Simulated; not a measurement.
System Ta₃Os (space group Fm-3m, No. 225); source of the atomic positions: the input geometry of an electronic-structure calculation (not necessarily at equilibrium).

```cif
data_structure
_symmetry_space_group_name_H-M 'Fm-3m'
_symmetry_Int_Tables_number 225
_cell_length_a 6.3586
_cell_length_b 6.3586
_cell_length_c 6.3586
_cell_angle_alpha 90.000
_cell_angle_beta 90.000
_cell_angle_gamma 90.000
_cell_volume 257.09
loop_
_atom_site_label
_atom_site_type_symbol
_atom_site_symmetry_multiplicity
_atom_site_Wyckoff_symbol
_atom_site_fract_x
_atom_site_fract_y
_atom_site_fract_z
_atom_site_occupancy
Ta1 Ta 8 c 0.25000 0.75000 0.75000 1
Ta2 Ta 4 b 0.50000 0.00000 0.00000 1
Os1 Os 4 a 0.00000 0.00000 0.00000 1
```

Describe the stacking along [111], with columns A (0, 0), B (1/3, 2/3), C (2/3, 1/3) of the hexagonal mesh spanned by (a − b)/2 and (b − c)/2.

Os(A) – Ta(B) – Ta(C) – Ta(A) – Os(B) – Ta(C) – Ta(A) – Ta(B) – Os(C) – Ta(A) – Ta(B) – Ta(C) (twelve layers in 11.01 Å).

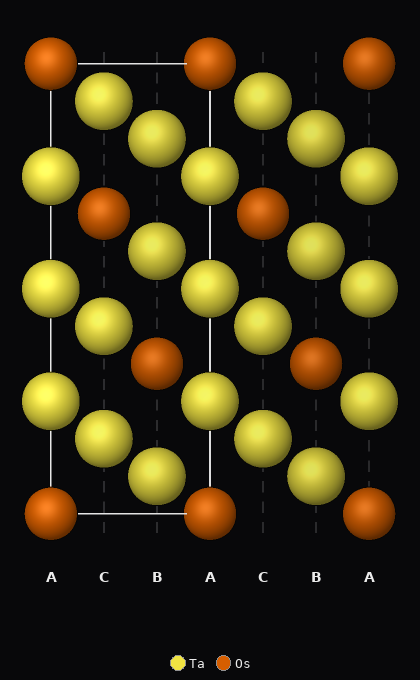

Projection along an edge of the hexagonal mesh, stacking direction [111] upwards. The dashed lines mark the three columns A (0, 0), B (1/3, 2/3) and C (2/3, 1/3). The box is the hexagonal cell of the face-centred cubic lattice. The sequence starts with the first layer at or above the cell's origin.

The LDA single point behind this (4 atoms in its input) needed 11 s on one thread (processor not recorded). The program was a development build.
